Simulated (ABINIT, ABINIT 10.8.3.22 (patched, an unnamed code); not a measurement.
# H4C (I-43m): G0W0 with ABINIT, start to end

Aim: the G0W0 gap of H4C (I-43m) on LDA, step by step.

Program: ABINIT 10.8.3.22 (patched build). Level of theory: LDA and many-body steps on it, plane waves. Results are calculated unless marked as measured.

## (1) Starting point

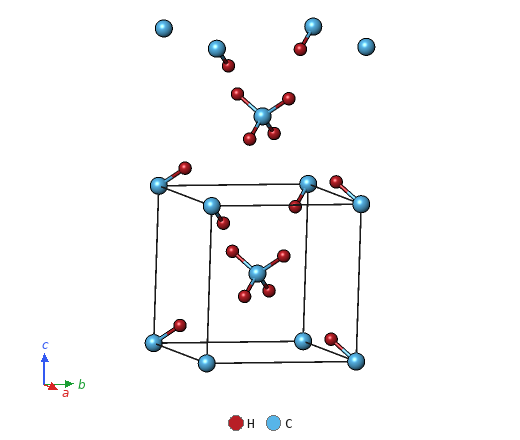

The cell as given, slightly off an axis (hydrogen red, carbon blue). 1×1×2 cells are drawn. This picture shows the conventional cell, with its axes. Bonds to atoms that aren't drawn are left out. Some periodic images of atoms are drawn too.

The cell and positions are those that the Materials Project relaxed with its own functionals (PBE, PBE+U or r2SCAN), kept fixed.

## (2) Ground state

This step: ABINIT 10.8.3.22 (patched build); DFT, LDA, plane waves, norm-conserving pseudopotentials.

The ground-state density comes first.

Input file run.abi:

```
acell 3*1.0 Angstrom
rprim 
  -2.478924680900 2.478924680900 2.478924680900
  2.478924680900 -2.478924680900 2.478924680900
  2.478924680900 2.478924680900 -2.478924680900
ntypat 2
znucl 1 6
natom 5
typat 1 1 1 1 2
xred 
  0.000000000000 0.000000000000 0.746312870000
  0.746312870000 0.000000000000 0.000000000000
  0.000000000000 0.746312870000 0.000000000000
  0.253687130000 0.253687130000 0.253687130000
  0.000000000000 0.000000000000 0.000000000000
pp_dirpath "pseudos"
pseudos "H.upf, C.upf"
ecut 37
ngkpt 6 6 6
nshiftk 1
shiftk 0 0 0
kptopt 1
chksymbreak 0
nband 10
occopt 1
tolvrs 1e-10
nstep 60
prtwf 0
optforces 0
optstress 0
indata_prefix "in"
outdata_prefix "out"
tmpdata_prefix "tmp"
```

Run with:

```sh
> abinit run.abi > log
```

Numbers of over 12 decimals in the logs are rounded to 6 here.

The program printed:

```text
.Version 10.8.3.22 of ABINIT. v10.8.2 released Aug 2026.

 Symmetries : space group I-4 3 m (#217); Bravais cI (body-center cubic)
================================================================================
 Values of the parameters that define the memory need of the present run
     intxc =       0    ionmov =       0      iscf =       7    lmnmax =       4
     lnmax =       4     mgfft =      48  mpssoang =       2    mqgrid =    3001
     natom =       5  nloc_mem =       1    nspden =       1   nspinor =       1
    nsppol =       1      nsym =      24    n1xccc =    2501    ntypat =       2
    occopt =       1   xclevel =       1
-    mband =          10        mffmem =           1         mkmem =          16
       mpw =        4435          nfft =      110592          nkpt =          16
================================================================================
  Rough estimation (10% accuracy) of disk space for files :
================================================================================

--------------------------------------------------------------------------------
------------- Echo of variables that govern the present computation ------------
--------------------------------------------------------------------------------
 -outvars: echo values of preprocessed input variables --------
            acell      1.8897261259E+00  1.8897261259E+00  1.8897261259E+00 Bohr

      chksymbreak           0
             ecut      3.70000000E+01 Hartree
-          fftalg         112

              ixc       -1012
              kpt      0.00000000E+00  0.00000000E+00  0.00000000E+00
                       1.66666667E-01  0.00000000E+00  0.00000000E+00
                       3.33333333E-01  0.00000000E+00  0.00000000E+00
                       5.00000000E-01  0.00000000E+00  0.00000000E+00
                       1.66666667E-01  1.66666667E-01  0.00000000E+00
                       3.33333333E-01  1.66666667E-01  0.00000000E+00
                       3.33333333E-01  3.33333333E-01  0.00000000E+00
                       1.66666667E-01  1.66666667E-01  1.66666667E-01
                       3.33333333E-01  1.66666667E-01  1.66666667E-01
   [... 5 further rows ...]
                       5.00000000E-01  5.00000000E-01  3.33333333E-01
                       5.00000000E-01  5.00000000E-01  5.00000000E-01
         kptrlatt        6    0    0      0    6    0      0    0    6
          kptrlen      4.86826350E+01
P           mkmem          16
            natom           5
            nband          10
            ngfft          48      48      48
             nkpt          16
            nstep          60
             nsym          24
           ntypat           2
              occ      2.000000  2.000000  2.000000  2.000000  0.000000  0.000000
                       0.000000  0.000000  0.000000  0.000000
        optforces           0
        optstress           0
            prtwf           0
            rprim     -2.4789246809E+00  2.4789246809E+00  2.4789246809E+00
[...]
spgroup         217

           tolvrs      1.00000000E-10

             xred      9.1637589985E-20  9.1637589985E-20  7.4631287000E-01
[...]
znucl        1.00000    6.00000

================================================================================

 chkinp: Checking input parameters for consistency.

================================================================================
== DATASET  1 ==================================================================
-   mpi_nproc: 1, omp_nthreads: -1 (-1 if OMP is not activated)

--- !DatasetInfo
iteration_state: {dtset: 1, }
dimensions: {natom: 5, nkpt: 16, mband: 10, nsppol: 1, nspinor: 1, nspden: 1, mpw: 4435, }
cutoff_energies: {ecut:  37.0, pawecutdg:  -1.0, }
electrons: {nelect:   8.00000000E+00, charge:   0.00000000E+00, occopt:   1.00000000E+00, tsmear:   1.00000000E-02, }

 Real(R)+Recip(G) space primitive vectors, cartesian coordinates (Bohr,Bohr^-1):
 R(1)= -4.6844887  4.6844887  4.6844887  G(1)=  0.0000000  0.1067352  0.1067352
 R(2)=  4.6844887 -4.6844887  4.6844887  G(2)=  0.1067352  0.0000000  0.1067352
 R(3)=  4.6844887  4.6844887 -4.6844887  G(3)=  0.1067352  0.1067352  0.0000000
 Unit cell volume ucvol=  4.1119383E+02 bohr^3
 Angles (23,13,12)=  1.09471221E+02  1.09471221E+02  1.09471221E+02 degrees

 getcut: wavevector=  0.0000  0.0000  0.0000  ngfft=  48  48  48
         ecut(hartree)=     37.000   => boxcut(ratio)=   2.16049

--- Pseudopotential description ------------------------------------------------
- H Generated using ONCVPSP code by D. R. Hamann
-  1.00000   1.00000  180309                  znucl, zion, pspdat
12 -1012 1 -1 1180                            pspcod,pspxc,lmax,lloc,mmax
     nproj     2     1
  pspatm : epsatm=    0.35439867
         --- l  ekb(1:nproj) -->
[...]
1   -0.275071
 pspatm: atomic psp has been read  and splines computed

- C Generated using ONCVPSP code by D. R. Hamann
-  6.00000   4.00000  180309                  znucl, zion, pspdat
12 -1012 1 -1 1234                            pspcod,pspxc,lmax,lloc,mmax
     nproj     2     2
  pspatm : epsatm=    4.35103003
         --- l  ekb(1:nproj) -->
[...]
pspatm: atomic psp has been read  and splines computed

   4.61489976E+01                                ecore*ucvol(ha*bohr**3)
--------------------------------------------------------------------------------

_setup2: Arith. and geom. avg. npw (full set) are    4420.097    4420.086

================================================================================

--- !BeginCycle
iteration_state: {dtset: 1, }
solver: {iscf: 7, nstep: 60, nline: 4, wfoptalg: 0, }
tolerances: {tolvrs: 1.00E-10, }

     iter   Etot(hartree)      deltaE(h)  residm     vres2
 ETOT  1  -8.192123    -8.192E+00 6.829E-02 1.272E+03
 ETOT  2  -8.313161    -1.210E-01 4.593E-03 2.104E+02
 ETOT  3  -8.357180    -4.402E-02 3.978E-03 1.979E+01
 ETOT  4  -8.358983    -1.803E-03 5.694E-04 1.394E-01
 ETOT  5  -8.358991    -7.742E-06 2.736E-04 1.335E-02
 ETOT  6  -8.358992    -7.746E-07 4.747E-05 3.117E-04
 ETOT  7  -8.358992    -2.391E-08 3.222E-05 3.488E-06
 ETOT  8  -8.358992    -2.327E-10 5.786E-06 6.157E-08
 ETOT  9  -8.358992    -1.551E-11 4.151E-06 4.343E-09
 ETOT 10  -8.358992    -4.530E-13 1.117E-06 1.756E-11

 At SCF step   10       vres2   =  1.76E-11 < tolvrs=  1.00E-10 =>converged.

--- !ResultsGS
iteration_state: {dtset: 1, }
comment   : Summary of ground state results
lattice_vectors:
- [ -4.6844887,   4.6844887,   4.6844887, ]
- [  4.6844887,  -4.6844887,   4.6844887, ]
- [  4.6844887,   4.6844887,  -4.6844887, ]
lattice_lengths: [   8.11377,    8.11377,    8.11377, ]
lattice_angles: [109.471, 109.471, 109.471, ] # degrees, (23, 13, 12)
lattice_volume:   4.1119383E+02
convergence: {deltae: -4.530E-13, res2:  1.756E-11, residm:  1.117E-06, diffor:  0.000E+00, }
etotal    :  -8.35899161E+00
entropy   :   0.00000000E+00
fermie    :  -2.55225365E-01
cartesian_stress_tensor: null
pressure_GPa: null
xred      :
- [  9.1638E-20,   9.1638E-20,   7.4631E-01,  H]
- [  7.4631E-01,  -9.1638E-20,   1.2012E-17,  H]
- [ -9.1638E-20,   7.4631E-01,   1.1829E-17,  H]
- [  2.5369E-01,   2.5369E-01,   2.5369E-01,  H]
- [  0.0000E+00,   0.0000E+00,   0.0000E+00,  C]
cartesian_forces: null
force_length_stats: {min: null, max: null, mean: null, }

 Integrated electronic density in atomic spheres:
 ------------------------------------------------
 Atom  Sphere_radius  Integrated_density
[...]
================================================================================

 ----iterations are completed or convergence reached----

 Mean square residual over all n,k,spin=   17.352E-09; max=  11.172E-07
 reduced coordinates (array xred) for    5 atoms
       0.000000000000      0.000000000000      0.746312870000
       0.746312870000     -0.000000000000      0.000000000000
      -0.000000000000      0.746312870000      0.000000000000
       0.253687130000      0.253687130000      0.253687130000
       0.000000000000      0.000000000000      0.000000000000
 rms dE/dt=  0.0000E+00; max dE/dt=  0.0000E+00; dE/dt below (all hartree)
    1       0.000000000000      0.000000000000      0.000000000000
    2       0.000000000000      0.000000000000      0.000000000000
    3       0.000000000000      0.000000000000      0.000000000000
    4       0.000000000000      0.000000000000      0.000000000000
    5       0.000000000000      0.000000000000      0.000000000000

 cartesian coordinates (angstrom) at end:
    1      1.850053     1.850053    -1.850053
    2     -1.850053     1.850053     1.850053
    3      1.850053    -1.850053     1.850053
    4      0.628871     0.628871     0.628871
    5      0.000000     0.000000     0.000000
 length scales=  1.889726125908  1.889726125908  1.889726125908 bohr
              =  1.000000000000  1.000000000000  1.000000000000 angstroms
 prteigrs : about to open file out_EIG
 Fermi (or HOMO) energy (hartree) =  -0.25523   Average Vxc (hartree)=  -0.22677
 Eigenvalues (hartree) for nkpt=  16  k points:
 kpt#   1, nband= 10, wtk=  0.00463, kpt=  0.0000  0.0000  0.0000 (reduced coord)
  -0.55230   -0.25523   -0.25523   -0.25523    0.01275    0.19499    0.19499    0.19499
   0.33780    0.33780
 prteigrs : prtvol=0 or 1, do not print more k-points.

--- !EnergyTerms
iteration_state     : {dtset: 1, }
comment             : Components of total free energy in Hartree
kinetic             :  6.49541235726336E+00
hartree             :  4.22556828625824E+00
xc                  : -3.49555701604164E+00
Ewald energy        : -2.17405362436174E+00
psp_core            :  1.12231736885718E-01
local_psp           : -1.27752748173762E+01
non_local_psp       : -7.47318537027436E-01
total_energy        : -8.35899161439974E+00
total_energy_eV     : -2.27459749446348E+02
band_energy         : -2.69859166061877E+00

== END DATASET(S) ==============================================================
================================================================================

 -outvars: echo values of variables after computation  --------
           etotal     -8.3589916144E+00
            nband          10
             nkpt          16
          spgroup         217
 [... the other variables as echoed above ...]

 Calculation completed.
```

Run time: 18 s. Hardware: 1 MPI rank of Arm Neoverse V2, shared host; peak memory 0.09 GiB.

Numbers from this step:

* total energy: -227.4597 eV
* gap: 7.292 eV
* k of the valence top: 0, 0, 0
* k of the conduction bottom: 0, 0, 0
* least direct gap: 7.292 eV

The gap is direct, at Γ.

(Part 1 of 3 ends here.)

[Paths, hosts, dates, memory and timing lines, banners, echoed tables and standing remarks are left out of the program output.]

[Logs are printed without paths, hosts, clocks, repeated set-up lines and the standing remarks that a program may print on its own settings, such as how far it seeks lower states.]

[Runs of the session that timed out or met a known fault of the program may be left out.]

[Hosts, paths, dates, database ids (printed as entryN), source tags and the programs' standing remarks are cut or masked in the printed files.]

[G0W0 gaps are taken among the corrected bands and points alone; a level outside them can change the order at an edge.]

[Where the unnamed code stands beside ABINIT at settings called matched, ABINIT's density can come from a denser mesh and the files from another edition; pairs whose starting gaps differed by over 0.03 eV were left out, so agreement reads better than it is.]
